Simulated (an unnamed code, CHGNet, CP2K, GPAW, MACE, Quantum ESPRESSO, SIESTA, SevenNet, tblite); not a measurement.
# Forces in Pnnm (COD entry) AlH3, size series (24 atoms), program by program

Aim: forces, pressure and gap of Pnnm (COD entry) AlH3, size series (24 atoms) at one geometry, from other programs and methods, against plane-wave PBE.

Results are calculated, not measured.

## Step 1: The cell

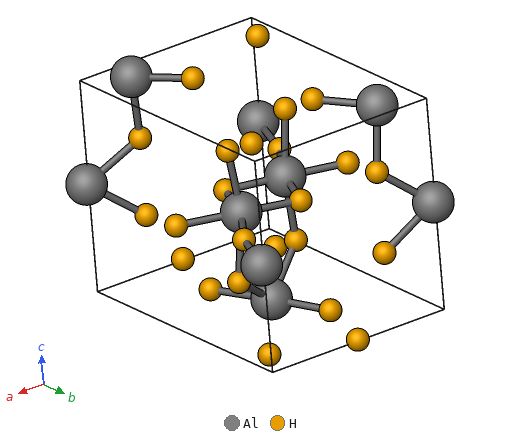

The cell (aluminium grey, hydrogen orange). Bonds to atoms that aren't drawn are left out. Some periodic images of atoms are drawn too.

The cell holds 24 atoms (6 Al and 18 H), with edges of 5.38, 7.36 and 5.78 Å. Recipe: Pnnm (COD entry) AlH3 (cell 5.381, 7.356, 5.775, 90, 90, 90), 1 x 1 x 1 conventional cells; ideal positions. Then every atom was moved at random, 0.05 Å r.m.s. a Cartesian component (hydrogen 0.6 of that). The density is 1.31 g/cm³.

## Step 2: The reference input

Quantum ESPRESSO 7.5: Kohn-Sham DFT, PBE, SSSP efficiency 1.3.0 pseudopotentials, plane waves. Its input, pw.in:

```
&control
  calculation = 'scf'
  pseudo_dir = './pseudo'
  outdir = './tmp'
  disk_io = 'none'
  tprnfor = .true.
  tstress = .true.
/
&system
  ibrav = 0
  nat = 24
  ntyp = 2
  ecutwfc = 45
  ecutrho = 360
  nosym = .true.
  occupations = 'smearing'
  smearing = 'fd'
  degauss = 0.003675
/
&electrons
  conv_thr = 1.2e-07
  electron_maxstep = 100
  mixing_beta = 0.4
  mixing_mode = 'plain'
  diagonalization = 'david'
/
ATOMIC_SPECIES
Al 26.982 Al.upf
H 1.008 H.upf
CELL_PARAMETERS angstrom
5.38060 0.00000 0.00000
0.00000 7.35550 0.00000
0.00000 0.00000 5.77510
ATOMIC_POSITIONS crystal
Al 0.00569 0.99489 0.50800
Al 0.50171 0.50667 0.01047
Al 0.79400 0.09167 0.99180
Al 0.19264 0.90584 0.98875
[... 18 atom lines left out ...]
H 0.87890 0.76949 0.50449
H 0.12122 0.22797 0.50049
K_POINTS gamma
```

```console
$ OMP_NUM_THREADS=1 pw.x -in pw.in > output.txt
```

Run time: 18 s. Hardware: 1 thread of Arm Neoverse V2, shared host; peak memory 0.37 GiB.

It converged with an r.m.s. force component of 0.70 eV/Å and a pressure of 0.18 GPa.

Its highest filled and lowest empty levels lie 3.67 eV apart on its k-points.

## Step 3: The other programs

- CHGNet: machine-learned potential, published weights.
- CP2K 2026.2: Gaussian basis with GTH pseudopotentials and a plane-wave density; labels give functional, basis (MOLOPT sets; SR short-range, UZH the newer set with its own potentials), grid cutoff/relative cutoff and solver (OT: orbital transformation; TRS4, TC2, SIGN: linear-scaling purification with its sparsity filter), or its built-in tight binding.
- GPAW 26.7.0: PAW with atomic orbitals (LCAO), plane waves or a real-space grid of spacing h.
- MACE: machine-learned potential, published weights.
- Quantum ESPRESSO 7.5: plane waves; labels (QE) give functional, pseudopotential set and cutoffs of waves/density.
- SIESTA 5.4.2: numerical atomic orbitals, whose automatically made sets are far from complete, with PseudoDojo norm-conserving potentials that we converted to its format (checked against plane waves on the same files for H, C, O, Si, Ge and Ca alone); labels give functional, basis size, energy shift and mesh cutoff.
- SevenNet: machine-learned potential, published weights.
- tblite 0.8.0: extended tight binding, driven from Python.

All use the same cell and atoms, and the electronic-structure runs the same k-mesh.

## Step 4: Side by side

Differences are against the reference: forces as r.m.s. over components, share as that over the reference's r.m.s. force, slope as the fitted ratio of a run's forces to the reference's.

| run | Δ force, r.m.s. (meV/Å) | share (%) | slope | Δ pressure (GPa) | Δ gap (eV) | cores | CPU time | memory (GiB) |
| --- | --- | --- | --- | --- | --- | --- | --- | --- |
| reference | - | - | - | - | - | 1 | 18 s | 0.37 |
| CHGNet 0.3.0 potential | 310 | 44.2 | 0.614 | 0.422 | - | 1 | - | - |
| CP2K BLYP, DZVP-MOLOPT-SR, 450/50 Ry, diagonalisation | 138 | 19.8 | 1.069 | -1.63 | 0.173 | 1 | - | - |
| CP2K GFN1-xTB, diagonalisation | 284 | 40.6 | 0.965 | 2.45 | - | 1 | - | - |
| CP2K PBE+D4, DZVP-UZH, 450/50 Ry, diagonalisation | 15.7 | 2.24 | 1.000 | -1.87 | 0.0186 | 2 | - | - |
| CP2K PBE, DZVP-MOLOPT-SR, 450/50 Ry, TC2 filter 1e-03, SCF 1e-04 (coarse) | 43.5 | 6.22 | 1.014 | -1.30 | - | 1 | - | - |
| CP2K PBE, DZVP-MOLOPT-SR, 450/50 Ry, TC2 filter 1e-06, SCF 1e-06 | 40.9 | 5.84 | 1.023 | -1.23 | - | 1 | - | - |
| CP2K PBE, DZVP-MOLOPT-SR, 450/50 Ry, TC2 filter 1e-07, SCF 1e-07 | 40.4 | 5.78 | 1.023 | -1.23 | - | 1 | - | - |
| CP2K PBE, DZVP-MOLOPT-SR, 450/50 Ry, diagonalisation | 40.3 | 5.76 | 1.023 | -1.23 | -0.0572 | 1 | - | - |
| CP2K PBE, DZVP-UZH, 225/50 Ry, diagonalisation (coarse) | 20.1 | 2.87 | 1.000 | -0.443 | 0.0186 | 1 | - | - |
| CP2K PBE, DZVP-UZH, 315/50 Ry, diagonalisation (coarse) | 18.8 | 2.69 | 1.000 | -0.442 | 0.0186 | 1 | - | - |
| CP2K PBE, DZVP-UZH, 450/30 Ry, diagonalisation (coarse) | 18.8 | 2.69 | 1.000 | -0.442 | 0.0186 | 2 | - | - |
| CP2K PBE, DZVP-UZH, 450/50 Ry, OT DIIS | 18.8 | 2.69 | 1.000 | -0.442 | 0.0186 | 2 | - | - |
| CP2K PBE, DZVP-UZH, 450/50 Ry, diagonalisation | 18.8 | 2.69 | 1.000 | -0.442 | 0.0186 | 2 | - | - |
| CP2K PBE, SZV-MOLOPT-SR, 450/50 Ry, diagonalisation (coarse) | 388 | 55.4 | 1.417 | 2.02 | -0.669 | 1 | - | - |
| CP2K PBE, TZV2P-UZH, 450/50 Ry, diagonalisation | 19.4 | 2.77 | 0.982 | -0.160 | 0.015 | 2 | - | - |
| CP2K PBEsol, PBE potentials, DZVP-UZH, 450/50 Ry, diagonalisation | 40.8 | 5.84 | 0.988 | -0.346 | -0.114 | 2 | - | - |
| GPAW PBE, LCAO dzp, h 0.2 Å | 44.2 | 6.31 | 0.987 | - | -0.0696 | 1 | - | - |
| GPAW PBE, LCAO dzp, h 0.2 Å, other mixer settings | 43.8 | 6.26 | 0.988 | - | -0.0696 | 1 | - | - |
| GPAW PBE, LCAO sz(dzp), h 0.2 Å (coarse) | 772 | 110 | 1.696 | - | -0.629 | 1 | - | - |
| GPAW PBE, plane waves 450 eV | 11.1 | 1.59 | 1.005 | -0.183 | -0.0085 | 1 | - | - |
| GPAW RPBE, LCAO dzp, h 0.2 Å | 40.9 | 5.85 | 1.009 | - | 0.0836 | 1 | - | - |
| MACE MP-0b3 medium potential | 234 | 33.5 | 0.798 | 0.140 | - | 1 | - | - |
| QE PBE+D3(BJ), sssp-1.3.0-efficiency, 45/360 Ry | 3.71 | 0.53 | 1.002 | -1.73 | 0 | 1 | 18 s | 0.38 |
| QE PBE, sssp-1.3.0-efficiency, 45/360 Ry, paro | 0.085 | 0.012 | 1.000 | 3.0e-4 | -1.0e-4 | 1 | 17 s | 0.37 |
| SIESTA LDA, DZP, shift 0.01 Ry, mesh 300 Ry | 69.2 | 9.89 | 0.984 | -0.597 | -0.36 | 1 | - | - |
| SIESTA PBE, DZ, shift 0.01 Ry, mesh 300 Ry (coarse) | 172 | 24.5 | 1.181 | 2.94 | -0.278 | 1 | - | - |
| SIESTA PBE, DZP, shift 0.002 Ry, mesh 300 Ry | 62.8 | 8.97 | 1.035 | 1.85 | -0.0509 | 1 | - | - |
| SIESTA PBE, DZP, shift 0.01 Ry, mesh 300 Ry | 56.4 | 8.05 | 1.038 | 1.60 | -0.0388 | 1 | - | - |
| SIESTA PBE, SZP, shift 0.01 Ry, mesh 300 Ry (coarse) | 268 | 38.3 | 1.125 | 3.46 | -0.169 | 1 | - | - |
| SevenNet 0 potential | 237 | 33.8 | 0.785 | 0.123 | - | 1 | - | - |
| tblite GFN2-xTB | 470 | 67.2 | 0.908 | 4.71 | - | 1 | - | - |

Rows marked coarse were listed beforehand as settings not expected to be converged; some can still land near the reference.

Left out of this page: tblite IPEA1-xTB (killed or ended with an error).

CPU time is summed over cores on shared hosts, so it is rough.

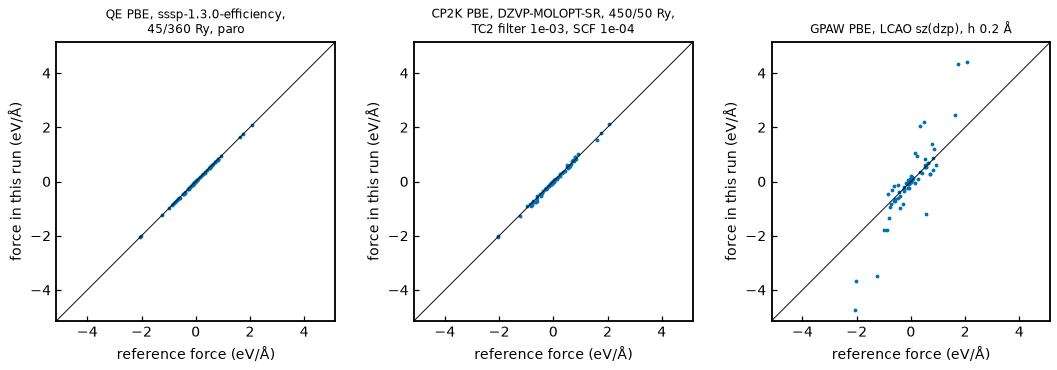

Force components against those of the reference; the line marks equality.

## Step 5: Findings

Forces lie from 0.012 % (QE PBE, sssp-1.3.0-efficiency, 45/360 Ry, paro) to 110 % (GPAW PBE, LCAO sz(dzp), h 0.2 Å, coarse) of the reference's r.m.s. force of 0.70 eV/Å away from it. Other PBE runs on plane waves or a grid: GPAW PBE, plane waves 450 eV 1.6 % and QE PBE, sssp-1.3.0-efficiency, 45/360 Ry, paro 0.012 % of the r.m.s. force; the reference has errors of its own, so differences under a few per cent don't tell which side is nearer the exact PBE result. With the reference's own potentials and cutoffs, another solver or threshold moves forces by 0.012 % (QE PBE, sssp-1.3.0-efficiency, 45/360 Ry, paro). The PBE runs in local orbitals, coarse settings apart, differ by 2.7 % (CP2K PBE, DZVP-UZH, 450/50 Ry, OT DIIS) to 9.0 % (SIESTA PBE, DZP, shift 0.002 Ry, mesh 300 Ry); basis, grid and potentials can all enter.

Tight binding differs by 41 % (CP2K GFN1-xTB, diagonalisation) to 67 % (tblite GFN2-xTB); it is another model, with fitted parameters of its own, and the xTB methods hold dispersion. Machine-learned potentials differ by 33 % (MACE MP-0b3 medium potential) to 44 % (CHGNet 0.3.0 potential); they were trained on other programs' data. Among those trained on PBE data the slope goes as low as 0.61, which softening far from their training structures can give, though the reference's k-sampling is untested too. In the reference's own program, potentials and cutoffs, a change of model alone moves forces by 0.53 % (QE PBE+D3(BJ), sssp-1.3.0-efficiency, 45/360 Ry). Other rows with another functional or a dispersion term differ by 2.2 % (CP2K PBE+D4, DZVP-UZH, 450/50 Ry, diagonalisation) to 20 % (CP2K BLYP, DZVP-MOLOPT-SR, 450/50 Ry, diagonalisation), which mixes the change of model with differences of basis and potentials, some of them made for another functional. Runs with settings chosen to be coarse differ by 2.7 % (CP2K PBE, DZVP-UZH, 315/50 Ry, diagonalisation) to 110 % (GPAW PBE, LCAO sz(dzp), h 0.2 Å), their programs' other errors included. CP2K PBE, SZV-MOLOPT-SR, 450/50 Ry, diagonalisation stiffens the forces by a factor of 1.42 while following their directions (correlation 0.968); the slopes of the 15 CP2K runs lie between 0.96 and 1.42. From CP2K PBE, DZVP-UZH, 225/50 Ry, diagonalisation to the finer CP2K PBE, DZVP-UZH, 450/50 Ry, diagonalisation the share goes from 2.87 to 2.69 %, so the grid isn't what parts these runs from the reference. Pressures at PBE, coarse settings apart, lie -1.23 to +1.85 GPa from the reference's. Gaps at PBE, coarse settings apart, lie -0.07 to +0.02 eV from the reference's, on k-points that hold the band edges only if these fold onto them.

**Limits.** Periodic xTB results under one method name differ between programs and library versions. The reference's pressure holds the uncorrected Pulay stress of its 45 Ry basis, so small pressure differences may be the reference's own error. Machine-learned potentials mimic data converged in k, so the reference's own k-point error enters their differences. The cell is under 6 Å thick along two periodic directions, so every atom has periodic images of itself close by, which move with it. The reference's stress is far from hydrostatic: its diagonal is 4.1, 3.1, -6.6 GPa, compression counted positive. The electronic-structure runs sample only Γ, in a cell whose shortest periodic width is 5 Å. The reference's 45/360 Ry lie under the cutoffs that SSSP recommends for H (60/480 Ry). Where levels are smeared, the DFT runs use Fermi–Dirac occupations at 580 K (0.05 eV), and energies are free energies. The atoms were displaced at random, and shares hang on the size of the forces that this gives. The reference's cutoffs and mesh weren't converged further here.

[Logs are printed without paths, hosts, clocks, repeated set-up lines and the standing remarks that a program may print on its own settings, such as how far it seeks lower states.]

[Hosts, paths, dates, database ids (printed as entryN), source tags and the programs' standing remarks are cut or masked in the printed files.]

[Cells were taken only where this reference lay near another plane-wave run.]
